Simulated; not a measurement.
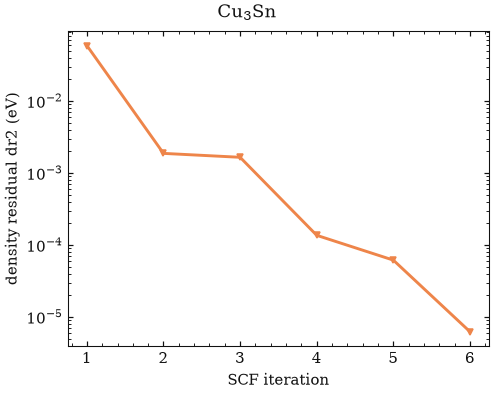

The plot shows the SCF iterations of a calculation: density residual dr2. The starting density is a sum of atomic densities corrected by a trained network.

Program: an electronic-structure code.

```
crystal:
  lattice:
    - [0.0351909012, 3.0283789688, 3.0263573586]
    - [3.037850149, 0.0182517555, 3.0432965043]
    - [3.0369473398, 3.0444153052, 0.0191545647]
  atoms:
    - { symbol: Cu, position: [0.4742101982, 0.5086641535, 0.4915172834] }
    - { symbol: Cu, position: [0.8021414845, 0.708237752, 0.7180940192] }
    - { symbol: Cu, position: [0.3456056771, 0.2538920761, 0.2557729933] }
    - { symbol: Sn, position: [-0.1219573598, 0.0292060184, 0.0346157041] }
basis:
  ecutwfc: 420
kpoints:
  mp_grid: { grid: [14, 14, 14] }
hamiltonian:
  xc: pbesol
scf:
  occupations: { method: gaussian, width: 0.15 }
output:
  forces: true
  stress: true
  eigenvalues: true
```

Launched with:
```bash
dft run input.yaml --threads 2 --pin off --max-ram 5120MiB --backend cpu --events-out ev --progress --plain --runs-dir out
```

Q: How did this run end?

A: It was still iterating, at step 6, when the time limit ended it. The residual is still falling at the last step (down to 6 × 10⁻⁶).

Q: Read the residual at the first and at the last step drawn.

A: It starts near 0.06 and ends near 6 × 10⁻⁶ eV.

The PBEsol single point behind this (4 atoms in its input) was stopped at its time limit after 86 s of wall time on 2 threads of Arm Neoverse V2, with a peak memory of 2.2 GiB. The host was shared, so the time is rough. The program was a development build.
